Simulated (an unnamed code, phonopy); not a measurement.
# BeS (F-43m): thermal expansion from first principles, part 2 of 4

Wanted: α(T), C_P(T) and B(T) of BeS in the quasi-harmonic approximation.

What experiment has found for this phase:
- heat capacity C_P per formula unit 34.2 J/mol/K and bulk modulus 105 GPa near room temperature (given in “High-Throughput Prediction of Finite-Temperature Properties using the Quasi-Harmonic Approximation”, 2016, arXiv:1603.06924)

unnamed code; DFT LDA, scalar-relativistic, plane waves, PAW (the session's first sound run).

So far. Step 2 (A first coarse run): The start is under -3.2 GPa at this level and looks like an insulator or semiconductor on this mesh. Step 4 (Relaxing to small residual forces and stress): The residual pressure is -0.0033 GPa, small enough for phonons.

The database entry behind the starting cell differs from later determinations by our own check (0.1 to 0.3 % short, probably kX units), so it need not match the best structure at ambient conditions.

## Step 5: Phonons on strained cells, functional LDA, q-mesh 2×2×2

Thermal expansion follows from how the free energy of the vibrations (and of the electrons in a metal) changes with strain, so the program makes strained cells, their phonons and a fit in one run.

The input, input.yaml:

```yaml
crystal:
  lattice:
    - [0.0, 2.3982014677, 2.3982014677]
    - [2.3982014677, 0.0, 2.3982014677]
    - [2.3982014677, 2.3982014677, 0.0]
  atoms:
    - { symbol: Be, position: [0.0, 0.0, 0.0] }
    - { symbol: S, position: [0.25, 0.25, 0.25] }
kpoints:
  mp_grid: { grid: [8, 8, 8] }
hamiltonian:
  xc: lda
scf:
  occupations: { method: fixed }
output:
  eigenvalues: true
phonons:
  method: dfpt
  qmesh: [2, 2, 2]
  temperatures: { t_max: 800.0, t_step: 50 }
  thermal_expansion: {}
```

On the command line:

```
dft run input.yaml --threads 4 --pin off --max-ram 16384MiB --backend cpu --events-out ev --progress --plain --runs-dir out
```

Numbers of over 12 decimals in the logs are rounded to 6 here.

Output:

```text
Warning: phonons: the dynamical matrix that this run interpolates holds no multipole term above the dipole-dipole one, and a site of this crystal is no centre of inversion, so its interpolated transverse optical and acoustic branches and sound speeds can stay off near Gamma, and the density of states and the thermodynamics with them. What a run solves at a wave vector of phonons.qpoints, Gamma apart, where the deck admits one, is free of this, and under fd what a larger phonons.supercell samples
[...]
Crystal: 2 atoms, lattice volume = 27.586 Å³
Basis set: ecut = 487.2 eV, 645 PW (Γ), exchange–correlation on 50×50×50 points (8 copies of the dense FFT grid, shifted against one another)
Bands: 8, of which v1, the nominal top of the filled ones, is band 4 counted from 1 (3 counted from 0)
Symmetry: 24 space group operations
[...]
k-points: 29 of 512 (time reversal used)
[...]
SCF iter   1: F=—  HF=-960.020285 eV  |F-HF|=—  |Δ(HF+E_count)|=         —  Δρ=4.66e-3  dr2=3.64e-3  ethr=1.77e-3  ⟨swp⟩=4.4  Hψ=1678  notcnv=0  defer=43
[...]
SCF iter   8: F=-960.019252 eV  HF=-960.019252 eV  |F-HF|=3.18e-12  |Δ(HF+E_count)|=  8.44e-11  Δρ=1.11e-7  dr2=3.98e-12  ethr=1.00e-12  ⟨swp⟩=6.9  Hψ=1279  notcnv=0
SCF 1 converged in 8 iterations: F = -960.019252 eV  dr2 = 3.98e-12
[...]
relax step   1: F+E_penalty+E_count = -960.01925165 eV  Δ(F+E_penalty+E_count) = +0.000e0 eV  max|allowed force component| = 1.295e-16 eV/Å  Δτ_max = 0.0000 Å  (8 SCF iters, accepted)
SCF converged after 8 iterations
Free energy (F): -960.019252 eV
[...]
Internal energy: -960.019252 eV  (E = F + TS)
E sigma→0 (E₀):  -960.019252 eV
Fermi energy:    5.554363 eV
[...]
--- Stress (GPa, compression-positive) ---
       -0.004885      -0.000000      -0.000000
       -0.000000      -0.004885       0.000000
       -0.000000       0.000000      -0.004885
  P = ⅓ Tr σ = -0.0049 GPa (-0.049 kbar)
--- Band table (eV; the first three rows and the last of 29) ---
[...]
── thermal expansion: 3 new cells, 3 in all ──
thermal expansion: relaxation of cell 2
thermal expansion: relaxation of cell 3
── thermal expansion: 2 new cells, 5 in all ──
thermal expansion: relaxation of cell 4
thermal expansion: lower-state search of cell 4
thermal expansion: phonons of cell 4
thermal expansion: relaxation of cell 5
thermal expansion: phonons of cell 5
── thermal expansion: 6 new cells, 11 in all ──
thermal expansion: relaxation of cell 6
thermal expansion: relaxation of cell 7
thermal expansion: relaxation of cell 8
thermal expansion: relaxation of cell 9
thermal expansion: relaxation of cell 10
thermal expansion: relaxation of cell 11
thermal expansion: phonons of cell 6
thermal expansion: phonons of cell 7
thermal expansion: phonons of cell 8
WARN: thermal expansion: narrow_supercell: the supercell is narrow for a crystal that has a band gap and may be polar, so the expansion can be far off: type phonons.supercell or phonons.qmesh [3, 3, 3] or more in a new run
--- Relaxed structure (1 steps of the walk, 1 accepted, 0 SCFs on fresh bases) ---
  F+E_penalty+E_count = -960.01925165 eV   max|allowed force component| = 1.295e-16 eV/Å
  atoms:
    - { symbol: Be, position: [0.0, 0.0, 0.0] }
    - { symbol: S, position: [0.25, 0.25, 0.25] }
--- Thermal expansion: 11 cells in 3 rounds, 0 GPa ---
  no lower state was reached at cell 4
  without vibrations: a 3.39152, b 3.39152, c 3.39152 Å, V 27.5846 Å³, B 102.16 GPa
  at 0 K: a 3.40300, b 3.40300, c 3.40300 Å, V 27.8657 Å³, B 99.70 GPa
  zero-point expansion: a +0.339, b +0.339, c +0.339, V +1.019 %
      T/K        a/Å        b/Å        c/Å       V/Å³ | expansion of a, b, c, V (1e-6/K)   | that of V in the mean from 25 °C | C_P, C_V (J/mol K of the cell) | B_T, B_S (GPa)
     0.00    3.40300    3.40300    3.40300    27.8657 |    0.00    0.00    0.00    0.00 |    5.80 |     0.000     0.000 |    99.70    99.70
   100.00    3.40302    3.40302    3.40302    27.8662 |    0.39    0.39    0.39    1.17 |    8.63 |    11.239    11.239 |    99.64    99.64
   200.00    3.40356    3.40356    3.40356    27.8795 |    2.98    2.98    2.98    8.94 |   12.56 |    26.259    26.232 |    99.13    99.23
   298.15    3.40496    3.40496    3.40496    27.9139 |    5.23    5.23    5.23   15.70 |       - |    35.685    35.564 |    98.25    98.59
   350.00    3.40596    3.40596    3.40596    27.9385 |    6.04    6.04    6.04   18.13 |   16.98 |    38.848    38.659 |    97.72    98.20
   450.00    3.40821    3.40821    3.40821    27.9940 |    7.12    7.12    7.12   21.35 |   18.91 |    42.835    42.500 |    96.64    97.40
   550.00    3.41077    3.41077    3.41077    28.0570 |    7.81    7.81    7.81   23.42 |   20.35 |    45.218    44.731 |    95.51    96.55
   650.00    3.41352    3.41352    3.41352    28.1249 |    8.29    8.29    8.29   24.87 |   21.48 |    46.756    46.114 |    94.36    95.68
   750.00    3.41641    3.41641    3.41641    28.1966 |    8.66    8.66    8.66   25.97 |   22.41 |    47.821    47.020 |    93.20    94.78
   800.00    3.41791    3.41791    3.41791    28.2335 |    8.81    8.81    8.81   26.44 |   22.82 |    48.239    47.359 |    92.61    94.33
  the static fit leaves 0.001 meV an atom of the energies and, of the stresses, 0.000 GPa of each cell's largest along a strain (root mean squares over the cells), whose Pulay part it has at -0.010 GPa
  vibrations' free energy: its fit leaves 0.0000 meV an atom at the most
  the electrons' free energy at temperature is not in it: every band gap is over 0.83 eV
  free energies summed between the sampled wave vectors
  estimated error of the fitted expansion in any direction: up to 0.030e-6/K, at 800 K (an estimate, not a bound: it was exceeded on models of known expansion)
  by sums over the sampled wave vectors an expansion of the volume parts by up to 2.38e-6/K
  by a static energy of one degree less an expansion of the volume parts by up to 0.01e-6/K
  band gaps on the cells' k-points are 2.754 to 2.928 eV
  narrow_supercell: the supercell is narrow for a crystal that has a band gap and may be polar, so the expansion can be far off: type phonons.supercell or phonons.qmesh [3, 3, 3] or more in a new run
```

It took 31 s on 4 threads of Arm Neoverse V2, shared host; peak memory 0.48 GiB.

Numbers from this step:

| Property | Result |
| --- | --- |
| pressure | -0.004885 GPa |
| gap on the k-mesh | 2.824 eV |
| volume expansion coefficient at 298 K | 15.70 1e-6/K |
| C_P at 298 K | 17.84 J/mol-atom/K |
| entropy at 298 K | 15.21 J/mol-atom/K |
| isothermal bulk modulus at 298 K | 98.25 GPa |
| Grüneisen parameter at 298 K | 0.7289 |
| volume at 298 K | 13.96 Å³/atom |
| principal linear expansion coefficients at 298 K | 5.232, 5.232, 5.232 1e-6/K |

Strained cells of the study; zero-point energy where phonons were solved; the pressures are stresses at a fixed cutoff and can carry an offset from the finite basis. Expansion cells, by row:

| cell | \|a\| (Å) | \|b\| (Å) | \|c\| (Å) | V (Å³/atom) | E - E_lowest (meV/atom) | pressure, compression positive (GPa) | gap (eV) | zero-point energy (meV/atom) |
| --- | --- | --- | --- | --- | --- | --- | --- | --- |
| 1 | 3.392 | 3.392 | 3.392 | 13.79 | 0 | -0.015 | 2.824 | - |
| 2 | 3.419 | 3.419 | 3.419 | 14.13 | 2.486 | -2.348 | 2.878 | - |
| 3 | 3.365 | 3.365 | 3.365 | 13.47 | 2.537 | 2.539 | 2.769 | - |
| 4 | 3.392 | 3.392 | 3.392 | 13.79 | 0 | -0.027 | 2.825 | 77.55 |
| 5 | 3.409 | 3.409 | 3.409 | 14 | 0.998 | -1.512 | 2.858 | 76.23 |
| 6 | 3.404 | 3.404 | 3.404 | 13.94 | 0.5 | -1.082 | 2.848 | 76.62 |
| 7 | 3.416 | 3.416 | 3.416 | 14.09 | 1.957 | -2.094 | 2.872 | 75.69 |
| 8 | 3.428 | 3.428 | 3.428 | 14.24 | 4.356 | -3.067 | 2.894 | 74.76 |
| 9 | 3.358 | 3.358 | 3.358 | 13.39 | 3.962 | 3.205 | 2.754 | - |
| 10 | 3.375 | 3.375 | 3.375 | 13.59 | 0.97 | 1.544 | 2.79 | - |
| 11 | 3.446 | 3.446 | 3.446 | 14.46 | 9.677 | -4.452 | 2.928 | - |

Quasi-harmonic; a, b, c are the run's own cell vectors. Expansion, by row:

| T (K) | a (Å) | b (Å) | c (Å) | alpha (deg) | beta (deg) | gamma (deg) | cell volume (Å³/cell) | alpha_a (1e-6/K) | alpha_b (1e-6/K) | alpha_c (1e-6/K) | alpha_V (1e-6/K) | C_P (J/mol-atom/K) | C_V (J/mol-atom/K) | S (J/mol-atom/K) | B_T (GPa) | B_S (GPa) | Grueneisen | extrapolation | fit error (1e-6/K) |
| --- | --- | --- | --- | --- | --- | --- | --- | --- | --- | --- | --- | --- | --- | --- | --- | --- | --- | --- | --- |
| 0 | 3.403 | 3.403 | 3.403 | 60 | 60 | 60 | 27.87 | 0 | 0 | 0 | 0 | 0 | 0 | 0 | 99.7 | 99.7 | - | 0 | 0 |
| 50 | 3.403 | 3.403 | 3.403 | 60 | 60 | 60 | 27.87 | -0.01 | -0.01 | -0.01 | -0.04 | 1.366 | 1.366 | 0.446 | 99.7 | 99.7 | -0.023 | 0 | 0 |
| 100 | 3.403 | 3.403 | 3.403 | 60 | 60 | 60 | 27.87 | 0.39 | 0.39 | 0.39 | 1.17 | 5.62 | 5.62 | 2.674 | 99.64 | 99.64 | 0.174 | 0 | 0 |
| 150 | 3.403 | 3.403 | 3.403 | 60 | 60 | 60 | 27.87 | 1.55 | 1.55 | 1.55 | 4.66 | 9.656 | 9.653 | 5.73 | 99.45 | 99.48 | 0.402 | 0 | 0 |
| 200 | 3.404 | 3.404 | 3.404 | 60 | 60 | 60 | 27.88 | 2.98 | 2.98 | 2.98 | 8.94 | 13.13 | 13.12 | 9 | 99.13 | 99.23 | 0.567 | 0 | 0.01 |
| 250 | 3.404 | 3.404 | 3.404 | 60 | 60 | 60 | 27.89 | 4.25 | 4.25 | 4.25 | 12.76 | 15.86 | 15.83 | 12.24 | 98.71 | 98.92 | 0.668 | 0 | 0.01 |
| 298.1 | 3.405 | 3.405 | 3.405 | 60 | 60 | 60 | 27.91 | 5.23 | 5.23 | 5.23 | 15.7 | 17.84 | 17.78 | 15.21 | 98.25 | 98.59 | 0.729 | 0 | 0.01 |
| 300 | 3.405 | 3.405 | 3.405 | 60 | 60 | 60 | 27.91 | 5.26 | 5.26 | 5.26 | 15.79 | 17.91 | 17.85 | 15.32 | 98.24 | 98.58 | 0.731 | 0 | 0.01 |
| 350 | 3.406 | 3.406 | 3.406 | 60 | 60 | 60 | 27.94 | 6.04 | 6.04 | 6.04 | 18.13 | 19.42 | 19.33 | 18.2 | 97.72 | 98.2 | 0.771 | 0 | 0.01 |
| 400 | 3.407 | 3.407 | 3.407 | 60 | 60 | 60 | 27.97 | 6.65 | 6.65 | 6.65 | 19.94 | 20.56 | 20.43 | 20.87 | 97.19 | 97.81 | 0.799 | 0 | 0.01 |
| 450 | 3.408 | 3.408 | 3.408 | 60 | 60 | 60 | 27.99 | 7.12 | 7.12 | 7.12 | 21.35 | 21.42 | 21.25 | 23.34 | 96.64 | 97.4 | 0.819 | 0 | 0.01 |
| 500 | 3.409 | 3.409 | 3.409 | 60 | 60 | 60 | 28.02 | 7.5 | 7.5 | 7.5 | 22.49 | 22.08 | 21.88 | 25.64 | 96.08 | 96.98 | 0.833 | 0 | 0.01 |
| 550 | 3.411 | 3.411 | 3.411 | 60 | 60 | 60 | 28.06 | 7.81 | 7.81 | 7.81 | 23.42 | 22.61 | 22.37 | 27.77 | 95.51 | 96.55 | 0.845 | 0 | 0.01 |
| 600 | 3.412 | 3.412 | 3.412 | 60 | 60 | 60 | 28.09 | 8.07 | 8.07 | 8.07 | 24.2 | 23.03 | 22.75 | 29.75 | 94.94 | 96.12 | 0.854 | 0 | 0.01 |
| 650 | 3.414 | 3.414 | 3.414 | 60 | 60 | 60 | 28.12 | 8.29 | 8.29 | 8.29 | 24.87 | 23.38 | 23.06 | 31.61 | 94.36 | 95.68 | 0.862 | 0 | 0.01 |
| 700 | 3.415 | 3.415 | 3.415 | 60 | 60 | 60 | 28.16 | 8.48 | 8.48 | 8.48 | 25.45 | 23.67 | 23.31 | 33.35 | 93.78 | 95.23 | 0.868 | 0 | 0.01 |
| 750 | 3.416 | 3.416 | 3.416 | 60 | 60 | 60 | 28.2 | 8.66 | 8.66 | 8.66 | 25.97 | 23.91 | 23.51 | 34.99 | 93.2 | 94.78 | 0.874 | 0 | 0.02 |
| 800 | 3.418 | 3.418 | 3.418 | 60 | 60 | 60 | 28.23 | 8.81 | 8.81 | 8.81 | 26.44 | 24.12 | 23.68 | 36.55 | 92.61 | 94.33 | 0.879 | 0 | 0.03 |

Table of expansion coefficient by temperature; values in 1e-6/K:

| temperature (K) | volume | principal 1 |
| --- | --- | --- |
| 0 | 0 | 0 |
| 50 | -0.04 | -0.01 |
| 100 | 1.17 | 0.39 |
| 150 | 4.66 | 1.55 |
| 200 | 8.94 | 2.98 |
| 250 | 12.8 | 4.25 |
| 298 | 15.7 | 5.23 |
| 300 | 15.8 | 5.26 |
| 350 | 18.1 | 6.04 |
| 400 | 19.9 | 6.65 |
| 450 | 21.4 | 7.12 |
| 500 | 22.5 | 7.5 |
| 550 | 23.4 | 7.81 |
| 600 | 24.2 | 8.07 |
| 650 | 24.9 | 8.29 |
| 700 | 25.4 | 8.48 |
| 750 | 26.0 | 8.66 |
| 800 | 26.4 | 8.81 |

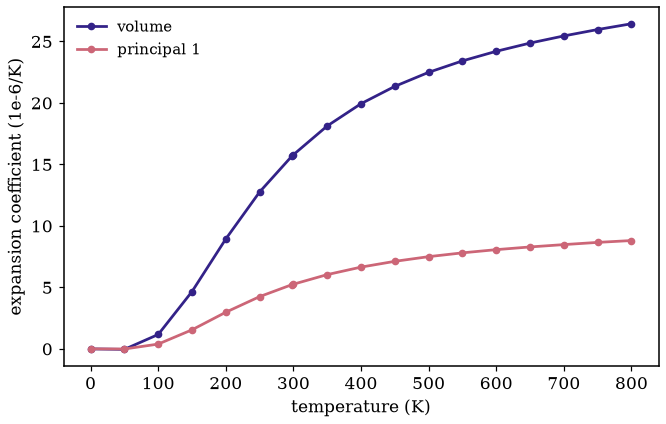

Expansion coefficient against temperature.

At 298 K the volume expansion is 15.7 × 10⁻⁶/K and B_T is 98.3 GPa. The log warns that this q-mesh is too narrow, so the figure can be far off. The program raised the cutoff to 487.2 eV by itself: with no cutoff typed, the study takes about 1.16 times the default for its relaxations and scales it with the volume for the phonons.

## Step 6: Free-energy fit

This step: DFT LDA, scalar-relativistic, plane waves, PAW (phonopy 4.10.0).

Numbers from this step:

```
volume expansion coefficient at 300 K : 15.71 1e-6/K
isothermal bulk modulus at 300 K      : 98.07 GPa
C_P at 300 K                          : 17.90 J/mol-atom/K
Grüneisen parameter at 300 K          : 0.725
```

Table of energy (each curve on its own zero) by volume; values in meV/atom:

| volume (Å³/atom) | static | F at 0 K | F at 300 K | F at 800 K |
| --- | --- | --- | --- | --- |
| 13.795 | 0 | 1.38 | 1.62 | 3.08 |
| 13.941 | 0.5 | 0.95 | 1.03 | 1.52 |
| 14.003 | 1 | 1.06 | 1.07 | 1.15 |
| 14.088 | 1.96 | 1.48 | 1.4 | 0.89 |
| 14.238 | 4.36 | 2.95 | 2.7 | 1.17 |

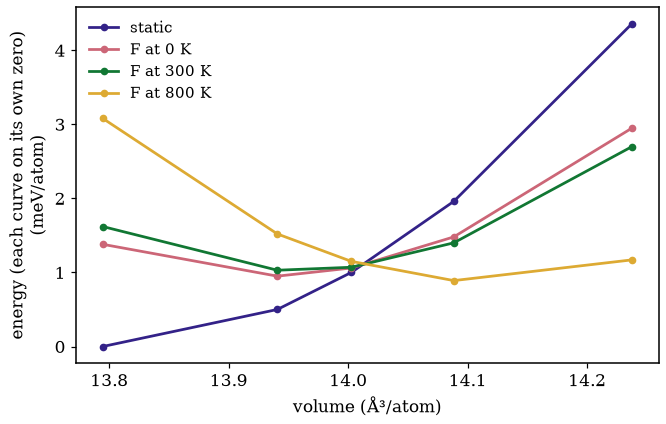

Energy (each curve on its own zero), plotted against volume.

Phonopy-qha, vinet fit of F(V) at each temperature. Qha vinet, by row:

| T (K) | fitted volume (Å³/atom) | alpha_V (1e-6/K) | B_T (GPa) | C_P (J/mol-atom/K) | Grueneisen |
| --- | --- | --- | --- | --- | --- |
| 100 | 13.93 | 1.57 | 99.4 | 5.456 | 0.2332 |
| 150 | 13.94 | 4.8 | 99.22 | 9.574 | 0.4138 |
| 200 | 13.94 | 8.88 | 98.91 | 13.07 | 0.562 |
| 250 | 13.95 | 12.65 | 98.52 | 15.83 | 0.6615 |
| 300 | 13.96 | 15.71 | 98.07 | 17.9 | 0.7254 |
| 350 | 13.97 | 18.07 | 97.6 | 19.43 | 0.7674 |
| 400 | 13.98 | 19.89 | 97.11 | 20.57 | 0.7963 |
| 450 | 14 | 21.32 | 96.6 | 21.43 | 0.8169 |
| 500 | 14.01 | 22.46 | 96.09 | 22.1 | 0.8323 |
| 550 | 14.03 | 23.38 | 95.57 | 22.62 | 0.8441 |
| 600 | 14.05 | 24.16 | 95.05 | 23.05 | 0.8536 |
| 650 | 14.06 | 24.81 | 94.52 | 23.39 | 0.8614 |
| 700 | 14.08 | 25.38 | 93.99 | 23.68 | 0.8681 |

The volume expansion coefficient by temperature; values in 1e-6/K:

| temperature (K) | phonopy-qha, Vinet | unnamed code's own study |
| --- | --- | --- |
| 100 | 1.57 | 1.17 |
| 150 | 4.8 | 4.66 |
| 200 | 8.88 | 8.94 |
| 250 | 12.7 | 12.8 |
| 300 | 15.7 | 15.8 |
| 350 | 18.1 | 18.1 |
| 400 | 19.9 | 19.9 |
| 450 | 21.3 | 21.4 |
| 500 | 22.5 | 22.5 |
| 550 | 23.4 | 23.4 |
| 600 | 24.2 | 24.2 |
| 650 | 24.8 | 24.9 |
| 700 | 25.4 | 25.4 |

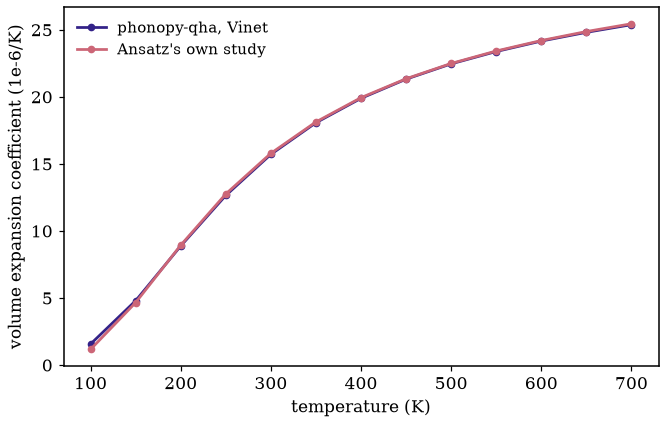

Volume expansion coefficient, plotted against temperature.

The fit gives a volume expansion of 15.7 × 10⁻⁶/K at 300 K, against 15.7 at 298 K from the study itself, whose static fit uses more cells.

(Continued in part 3 of 4.)

[Logs are printed without paths, hosts, clocks, repeated set-up lines and the standing remarks that a program may print on its own settings, such as how far it seeks lower states.]

[Hosts, paths, dates, database ids (printed as entryN), source tags and the programs' standing remarks are cut or masked in the printed files.]

[A step with changed settings may run another functional than the one named; its input shows which.]
